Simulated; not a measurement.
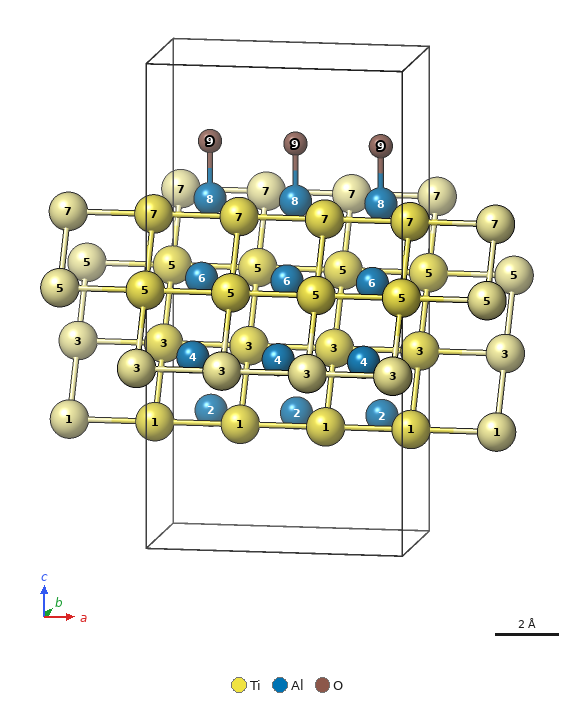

**Figure 1.** The input geometry (ball-and-stick view of the 3 × 1 repeat of the cell, with the vacuum cut short, seen slightly off an axis; neighbours outside the cell are drawn fainter; atoms are numbered from 1 in the order of the input). An atom can appear more than once, as a periodic image.

**Geometry relaxation, with input and output: Ti4Al4O (part 1 of 3)**

Ti4Al4O (slab, 9 atoms in the cell), computed with DFT PBEsol, scalar-relativistic, plane waves, PAW, no spin polarisation.

The structure derives from an entry of the Crystallography Open Database. The input holds or restrains some coordinates. Forces given for the steps count only the free coordinates. It belongs to a series of runs on one base structure; here: O put at a top Al site. Figures and captions count atoms from 1; the log counts them from 0 in places.

## The input
```yaml
crystal:
  lattice:
    - [2.7951585985, 0.0, 0.0]
    - [0.0, 4.9116531041, 0.0]
    - [0.0, 0.0, 25.895185751]
  atoms:
    - { symbol: Ti, position: [0.0, 0.3238601685, 0.3282463421] }
    - { symbol: Al, position: [0.5, 0.8238601685, 0.3282463421] }
    - { symbol: Ti, position: [0.0, 0.6477203369, 0.4170039696] }
    - { symbol: Al, position: [0.5, 0.1477203369, 0.4170039696] }
    - { symbol: Ti, position: [0.0, 0.9714622164, 0.5052707184] }
    - { symbol: Al, position: [0.5, 0.4712922267, 0.5060950249] }
    - { symbol: Ti, position: [0.0, 0.2846919189, 0.5916210053] }
    - { symbol: Al, position: [0.5, 0.7827906297, 0.596752324] }
    - { symbol: O, position: [0.5, 0.7827906297, 0.6693526914] }
basis:
  ecutwfc: 420
kpoints:
  mp_grid: { grid: [10, 6, 1] }
hamiltonian:
  xc: pbesol
scf:
  occupations: { method: gaussian, width: 0.1 }
output:
  forces: true
  eigenvalues: true
  write_density: true
  write_potential: true
  elf: true
  volumetric_format: npy
relax:
  adjacent_minimum: "off"
  f_tol: 0.03
  max_steps: 70
  constraints: [{ sites: [0, 1, 2, 3] }]
efield:
  axis: 3
  dipole_correction: true
  ramp_width: 0.04
```

Launched with:
```bash
dft run input.yaml --threads 1 --pin off --max-ram 2560MiB --backend cpu --events-out ev --progress --plain --runs-dir out
```

## What the program printed
```
Engine: dft, x86_64-unknown-linux-gnu
Pseudopotentials: kind: paw
Pseudopotential: Ti, paw, valence charge 12, recommended cutoff 420 eV (normal), Ti.paw
Pseudopotential: Al, paw, valence charge 3, recommended cutoff 420 eV (normal), Al.paw
Pseudopotential: O, paw, valence charge 6, recommended cutoff 420 eV (normal), O.paw
Functional definition: PBEsol
  exchange = pbesol_x
  correlation = pbesol_c
Crystal: 9 atoms, lattice volume = 355.511 Å³
Basis set: ecut = 420 eV, 6979 PW (Γ), exchange–correlation on 40×72×360 points (8 copies of the dense FFT grid, shifted against one another)
Bands: 42, of which v1, the nominal top of the filled ones, is band 33 counted from 1 (32 counted from 0)
Symmetry: 2 space group operations
Space group: Pm (ITA 6), of the structure as read, at distance tolerance 7.1e-5 Å
k-points: 24 of 60 (time reversal used)
Non-local potential: Ti, projectors of the file, l = 0: 3, l = 1: 2, l = 2: 3, l = 3: 1
Non-local potential: Al, projectors of the file, l = 0: 2, l = 1: 2, l = 2: 1
Non-local potential: O, projectors of the file, l = 0: 2, l = 1: 2, l = 2: 1
PAW form: soft (Blöchl's): semilocal exchange-correlation on the pseudo side does not see the compensation charge
PAW frozen core: Ti, regenerated for the run's functional, and the local potential with it (the file was generated under x = pbe(κ = 0.804, μ = 0.2195149727645171), c = pbe(β = 0.06672455060314922))
PAW frozen core: Al, regenerated for the run's functional, and the local potential with it (the file was generated under x = pbe(κ = 0.804, μ = 0.2195149727645171), c = pbe(β = 0.06672455060314922))
PAW frozen core: O, regenerated for the run's functional, and the local potential with it (the file was generated under x = pbe(κ = 0.804, μ = 0.2195149727645171), c = pbe(β = 0.06672455060314922))
PAW one-centre angular grid: Ti, 590 points (default); XC on 64 Gauss nodes
PAW one-centre angular grid: Al, 110 points (default); XC on 64 Gauss nodes
PAW one-centre angular grid: O, 110 points (default); XC on 64 Gauss nodes
Initial density: superposition of atomic densities (neutral atoms: chi_scale 0, normalization atom), corrected by the library's trained network
Initial wavefunctions: pseudopotential atomic-orbital guess
Functional: x = pbesol(κ = 0.804, μ = 0.12345679012345678), c = pbesol(β = 0.046)
SCF iter   1: F=—  HF=-12552.649240 eV  |F-HF|=—  |Δ(HF+E_count)|=         —  Δρ=1.06e-2  dr2=1.94e0  ethr=1.77e-3  p=-0.255 e·Å  D=-1.30e-1 V/Å  ΔV_dip=3.36 eV  dr2_dipole=8.97e-2  V_vac-E_F(+/−)=7.73/4.37 eV  ⟨swp⟩=8.6  Hψ=4985  notcnv=0
efield: sawtooth ramp at fractional position 0.9788 (placed from the atoms, in the widest stretch of the axis that holds none; the zero of the levels goes with the place), width 0.0400; the density the first Hamiltonian is built on has a dipole p = -0.255 e·Å; the dipole correction subtracts the counter field D = -1.30e-1 V/Å, which shifts the + side's vacuum level by +3.36 eV against the − side's; the planar-averaged density in the ramp window peaks in size at 1.1e-5 e/Å³
preconditioner: auto → LDOS  [metal: Δε(μ)=0.041 eV  Ē_g=4.358 eV  σ=0.100 eV  W_gap=0.22  n_scr=42 (ndim 8)  ℏωp=11.5 eV  f_vac=0.544  D(μ)=5.98/eV (n_scr^D=32)  β→1.0]
SCF iter   2: F=—  HF=-12552.616163 eV  |F-HF|=—  |Δ(HF+E_count)|=   3.31e-2  Δρ=9.04e-3  dr2=1.29e0  ethr=1.77e-3  p=-0.269 e·Å  D=-1.37e-1 V/Å  ΔV_dip=3.55 eV  dr2_dipole=4.77e-2  V_vac-E_F(+/−)=7.80/4.26 eV  ⟨swp⟩=2.7  Hψ=1615  notcnv=0  defer=45
SCF iter   3: F=—  HF=-12552.576967 eV  |F-HF|=—  |Δ(HF+E_count)|=   3.92e-2  Δρ=1.21e-3  dr2=1.86e-2  ethr=1.77e-3  p=-0.266 e·Å  D=-1.35e-1 V/Å  ΔV_dip=3.51 eV  dr2_dipole=3.48e-3  V_vac-E_F(+/−)=7.81/4.30 eV  ⟨swp⟩=2.0  Hψ=1130  notcnv=0  defer=45
SCF iter   4: F=—  HF=-12552.579899 eV  |F-HF|=—  |Δ(HF+E_count)|=   2.93e-3  Δρ=7.79e-4  dr2=6.69e-3  ethr=2.82e-5  p=-0.267 e·Å  D=-1.36e-1 V/Å  ΔV_dip=3.52 eV  dr2_dipole=3.47e-4  V_vac-E_F(+/−)=7.82/4.30 eV  ⟨swp⟩=2.1  Hψ=1444  notcnv=0  defer=45
SCF iter   5: F=—  HF=-12552.579892 eV  |F-HF|=—  |Δ(HF+E_count)|=   6.75e-6  Δρ=2.22e-4  dr2=3.21e-4  ethr=1.01e-5  p=-0.267 e·Å  D=-1.36e-1 V/Å  ΔV_dip=3.52 eV  dr2_dipole=8.01e-5  V_vac-E_F(+/−)=7.82/4.30 eV  ⟨swp⟩=1.1  Hψ=970  notcnv=0  defer=45
SCF iter   6: F=—  HF=-12552.580134 eV  |F-HF|=—  |Δ(HF+E_count)|=   2.42e-4  Δρ=1.45e-4  dr2=1.48e-4  ethr=4.86e-7  p=-0.267 e·Å  D=-1.36e-1 V/Å  ΔV_dip=3.52 eV  dr2_dipole=2.57e-6  V_vac-E_F(+/−)=7.82/4.30 eV  ⟨swp⟩=2.4  Hψ=1522  notcnv=0  defer=44
SCF iter   7: F=—  HF=-12552.580135 eV  |F-HF|=—  |Δ(HF+E_count)|=   5.57e-7  Δρ=5.60e-5  dr2=3.18e-5  ethr=2.24e-7  p=-0.267 e·Å  D=-1.36e-1 V/Å  ΔV_dip=3.52 eV  dr2_dipole=6.35e-8  V_vac-E_F(+/−)=7.82/4.30 eV  ⟨swp⟩=2.0  Hψ=1107  notcnv=0  defer=44
SCF iter   8: F=-12552.580135 eV  HF=-12552.580137 eV  |F-HF|=2.39e-6  |Δ(HF+E_count)|=   2.53e-6  Δρ=1.18e-5  dr2=2.33e-6  ethr=3.41e-8  p=-0.267 e·Å  D=-1.36e-1 V/Å  ΔV_dip=3.52 eV  dr2_dipole=6.55e-7  V_vac-E_F(+/−)=7.82/4.30 eV  ⟨swp⟩=23.5  Hψ=11052  notcnv=0
SCF 1 converged in 8 iterations: F = -12552.580135 eV  dr2 = 2.33e-6
  greatest PAW one-centre occupation: 0.999 electrons in one spin orbital (limit 2), on the Ti atom at site 2 (counted from 0), in its partial waves of l = 0
relax step   1: F+E_penalty+E_count = -12552.58013495 eV  Δ(F+E_penalty+E_count) = +0.000e0 eV  max|allowed force component| = 3.564e0 eV/Å  Δτ_max = 0.0000 Å  (8 SCF iters, dr2 threshold 2.25e-5 eV, accepted)
Initial density: handed on by an earlier stage of this run
Initial wavefunctions: those handed on with the density
SCF iter   1: F=—  HF=-12553.271423 eV  |F-HF|=—  |Δ(HF+E_count)|=         —  Δρ=1.62e-2  dr2=2.98e0  ethr=3.10e-3  p=-0.267 e·Å  D=-1.36e-1 V/Å  ΔV_dip=3.52 eV  dr2_dipole=8.44e-1  V_vac-E_F(+/−)=7.85/4.33 eV  ⟨swp⟩=4.8  Hψ=2826  notcnv=0  defer=25
efield: sawtooth ramp at fractional position 0.9788 (handed on by an earlier solve), width 0.0400; the density the first Hamiltonian is built on has a dipole p = -0.267 e·Å; the dipole correction subtracts the counter field D = -1.36e-1 V/Å, which shifts the + side's vacuum level by +3.52 eV against the − side's; the planar-averaged density in the ramp window peaks in size at 1.2e-6 e/Å³
preconditioner: auto → LDOS  [metal: Δε(μ)=0.048 eV  Ē_g=4.458 eV  σ=0.100 eV  W_gap=0.27  n_scr=42 (ndim 8)  ℏωp=11.5 eV  f_vac=0.545  D(μ)=7.16/eV (n_scr^D=36)  β→1.0]
SCF iter   2: F=—  HF=-12553.752115 eV  |F-HF|=—  |Δ(HF+E_count)|=   4.81e-1  Δρ=4.20e-2  dr2=2.22e1  ethr=3.10e-3  p=-0.265 e·Å  D=-1.35e-1 V/Å  ΔV_dip=3.49 eV  dr2_dipole=7.65e0  V_vac-E_F(+/−)=7.65/4.16 eV  ⟨swp⟩=2.3  Hψ=1793  notcnv=0  defer=42  recentre
SCF iter   3: F=—  HF=-12553.164705 eV  |F-HF|=—  |Δ(HF+E_count)|=   5.87e-1  Δρ=1.09e-2  dr2=1.31e0  ethr=3.10e-3  p=-0.253 e·Å  D=-1.29e-1 V/Å  ΔV_dip=3.34 eV  dr2_dipole=4.18e-1  V_vac-E_F(+/−)=7.66/4.33 eV  ⟨swp⟩=2.2  Hψ=1667  notcnv=0  defer=40
SCF iter   4: F=—  HF=-12553.127193 eV  |F-HF|=—  |Δ(HF+E_count)|=   3.75e-2  Δρ=4.95e-3  dr2=2.34e-1  ethr=1.98e-3  p=-0.244 e·Å  D=-1.24e-1 V/Å  ΔV_dip=3.21 eV  dr2_dipole=8.09e-2  V_vac-E_F(+/−)=7.50/4.29 eV  ⟨swp⟩=1.9  Hψ=1223  notcnv=0  defer=36
SCF iter   5: F=—  HF=-12553.122734 eV  |F-HF|=—  |Δ(HF+E_count)|=   4.46e-3  Δρ=2.80e-3  dr2=8.87e-2  ethr=3.55e-4  p=-0.242 e·Å  D=-1.23e-1 V/Å  ΔV_dip=3.19 eV  dr2_dipole=3.10e-2  V_vac-E_F(+/−)=7.48/4.29 eV  ⟨swp⟩=1.5  Hψ=1059  notcnv=0  defer=44
SCF iter   6: F=—  HF=-12553.119794 eV  |F-HF|=—  |Δ(HF+E_count)|=   2.94e-3  Δρ=6.34e-4  dr2=1.97e-3  ethr=1.34e-4  p=-0.236 e·Å  D=-1.20e-1 V/Å  ΔV_dip=3.11 eV  dr2_dipole=5.29e-4  V_vac-E_F(+/−)=7.41/4.30 eV  ⟨swp⟩=2.0  Hψ=1260  notcnv=0  defer=44
SCF iter   7: F=—  HF=-12553.119557 eV  |F-HF|=—  |Δ(HF+E_count)|=   2.37e-4  Δρ=6.43e-5  dr2=4.78e-5  ethr=2.99e-6  p=-0.236 e·Å  D=-1.20e-1 V/Å  ΔV_dip=3.11 eV  dr2_dipole=1.06e-5  V_vac-E_F(+/−)=7.41/4.30 eV  ⟨swp⟩=2.0  Hψ=1386  notcnv=0  defer=44
SCF iter   8: F=-12553.119549 eV  HF=-12553.119563 eV  |F-HF|=1.40e-5  |Δ(HF+E_count)|=   6.26e-6  Δρ=4.67e-5  dr2=1.59e-5  ethr=7.24e-8  p=-0.236 e·Å  D=-1.20e-1 V/Å  ΔV_dip=3.11 eV  dr2_dipole=3.00e-6  V_vac-E_F(+/−)=7.40/4.30 eV  ⟨swp⟩=23.9  Hψ=11447  notcnv=0
SCF 2 converged in 8 iterations: F = -12553.119549 eV  dr2 = 1.59e-5
[... from here on the iterations of each SCF are left out, up to the last one ...]
relax step   2: F+E_penalty+E_count = -12553.11954915 eV  Δ(F+E_penalty+E_count) = -5.394e-1 eV  max|allowed force component| = 2.494e0 eV/Å  Δτ_max = 0.1945 Å  (8 SCF iters, dr2 threshold 1.00e-4 eV, accepted)
efield: sawtooth ramp at fractional position 0.9788 (handed on by an earlier solve), width 0.0400; the density the first Hamiltonian is built on has a dipole p = -0.236 e·Å; the dipole correction subtracts the counter field D = -1.20e-1 V/Å, which shifts the + side's vacuum level by +3.11 eV against the − side's; the planar-averaged density in the ramp window peaks in size at 2.9e-6 e/Å³
preconditioner: auto → LDOS  [metal: Δε(μ)=0.061 eV  Ē_g=3.696 eV  σ=0.100 eV  W_gap=0.33  n_scr=42 (ndim 8)  ℏωp=11.1 eV  f_vac=0.549  D(μ)=7.13/eV (n_scr^D=36)  β→1.0]
SCF 3 converged in 8 iterations: F = -12553.376750 eV  dr2 = 2.43e-5
relax step   3: F+E_penalty+E_count = -12553.37675010 eV  Δ(F+E_penalty+E_count) = -2.572e-1 eV  max|allowed force component| = 6.466e-1 eV/Å  Δτ_max = 0.1944 Å  (8 SCF iters, dr2 threshold 1.00e-4 eV, accepted)
efield: sawtooth ramp at fractional position 0.9788 (handed on by an earlier solve), width 0.0400; the density the first Hamiltonian is built on has a dipole p = -0.205 e·Å; the dipole correction subtracts the counter field D = -1.04e-1 V/Å, which shifts the + side's vacuum level by +2.70 eV against the − side's; the planar-averaged density in the ramp window peaks in size at 1.9e-6 e/Å³
preconditioner: auto → LDOS  [metal: Δε(μ)=0.060 eV  Ē_g=4.481 eV  σ=0.100 eV  W_gap=0.33  n_scr=42 (ndim 8)  ℏωp=11.5 eV  f_vac=0.552  D(μ)=7.28/eV (n_scr^D=36)  β→1.0]
SCF 4 converged in 5 iterations: F = -12553.667945 eV  dr2 = 7.84e-6
relax step   4: F+E_penalty+E_count = -12553.66794537 eV  Δ(F+E_penalty+E_count) = -2.912e-1 eV  max|allowed force component| = 1.592e0 eV/Å  Δτ_max = 0.1950 Å  (5 SCF iters, dr2 threshold 2.81e-5 eV, accepted)
efield: sawtooth ramp at fractional position 0.9788 (handed on by an earlier solve), width 0.0400; the density the first Hamiltonian is built on has a dipole p = -0.188 e·Å; the dipole correction subtracts the counter field D = -9.57e-2 V/Å, which shifts the + side's vacuum level by +2.48 eV against the − side's; the planar-averaged density in the ramp window peaks in size at 7.3e-7 e/Å³
preconditioner: auto → LDOS  [metal: Δε(μ)=0.033 eV  Ē_g=4.308 eV  σ=0.100 eV  W_gap=0.18  n_scr=42 (ndim 8)  ℏωp=11.4 eV  f_vac=0.554  D(μ)=8.42/eV (n_scr^D=42)  β→1.0]
SCF 5 converged in 5 iterations: F = -12554.317120 eV  dr2 = 2.28e-5
  Residual-converged pass: ⟨swp⟩=1.0  Hψ=1104  notcnv=0  max |occ|·‖R‖ = 7.1e-9 eV (tolerance 1.0e-8 eV)  dr2=2.28e-5  dr2_onsite=5.74e-7  max |Δocc| = 5.5e-11
relax step   5: F+E_penalty+E_count = -12554.31712029 eV  Δ(F+E_penalty+E_count) = -6.492e-1 eV  max|allowed force component| = 2.600e0 eV/Å  Δτ_max = 0.1957 Å  (5 SCF iters, dr2 threshold 1.00e-4 eV, accepted)
efield: sawtooth ramp at fractional position 0.9788 (handed on by an earlier solve), width 0.0400; the density the first Hamiltonian is built on has a dipole p = -0.171 e·Å; the dipole correction subtracts the counter field D = -8.72e-2 V/Å, which shifts the + side's vacuum level by +2.26 eV against the − side's; the planar-averaged density in the ramp window peaks in size at 1.7e-6 e/Å³
preconditioner: auto → LDOS  [metal: Δε(μ)=0.012 eV  Ē_g=3.814 eV  σ=0.100 eV  W_gap=0.07  n_scr=42 (ndim 8)  ℏωp=11.1 eV  f_vac=0.556  D(μ)=9.43/eV (n_scr^D=48)  β→1.0]
SCF 6 converged in 6 iterations: F = -12555.232325 eV  dr2 = 3.19e-6
  Residual-converged pass: ⟨swp⟩=1.0  Hψ=1105  notcnv=0  max |occ|·‖R‖ = 7.1e-9 eV (tolerance 1.0e-8 eV)  dr2=3.19e-6  dr2_onsite=1.71e-7  max |Δocc| = 5.7e-11
```

Run time: the PBEsol relaxation behind this (9 atoms in its input) needed 16 min of wall time on one thread of Intel Xeon at 2.7 GHz, with a peak memory of 0.68 GiB. The host was shared, so the time is rough. The program was a development build.
